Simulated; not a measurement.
# How volume shifts the phonons of Al

Al in the hexagonal space group P6₃/mmc, a = 2.839 Å and c = 4.666 Å. Phonons computed with PBEsol in the unnamed code at this volume V and at 0.97 and 1.03 V.

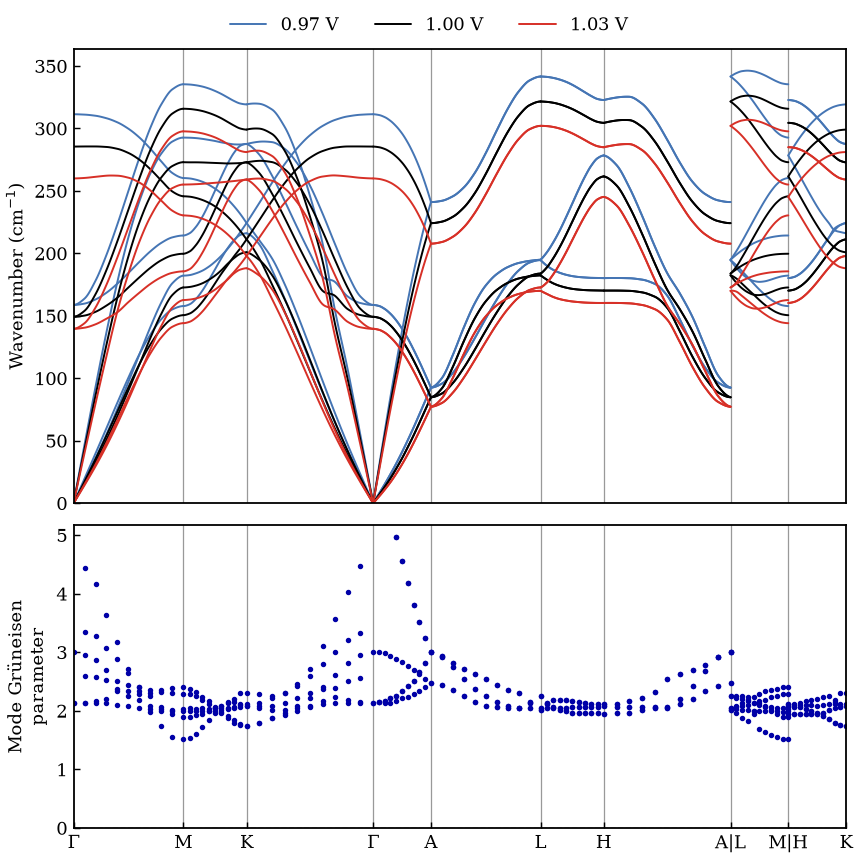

From 97 to 103 % of the volume the highest frequency goes from 346 cm⁻¹ to 307 cm⁻¹. Every branch softens as the crystal expands. The lower panel gives the mode Grüneisen parameters, −d ln ω / d ln V, one dot for each branch and wavevector. Their median on this path is 2.13.

Al normally takes another structure (Fm3̄m).

The underlying crystal structure is not the ambient form of Al, or its cell was measured under non-ambient conditions.

Wall times in the study that this comes from, which may hold more runs than are used here (unnamed code, PBEsol, Al, 2 atoms, cutoff 544.2 eV), all on 4 threads of Arm Neoverse V2, shared host:

| run | k-mesh | q-mesh | runs | wall time |
| --- | --- | --- | --- | --- |
| SCF | 9×9×4 | – | 1 | 0.22 s |
| cell relaxation | 15×15×8 | – | 4 | 1.8 to 4.4 s each |
| DFPT phonons | 15×15×8 | – | 1 | 4.3 s |
| DFPT phonons | 15×15×8 | 3×3×2 | 3 | 20 to 21 s each |
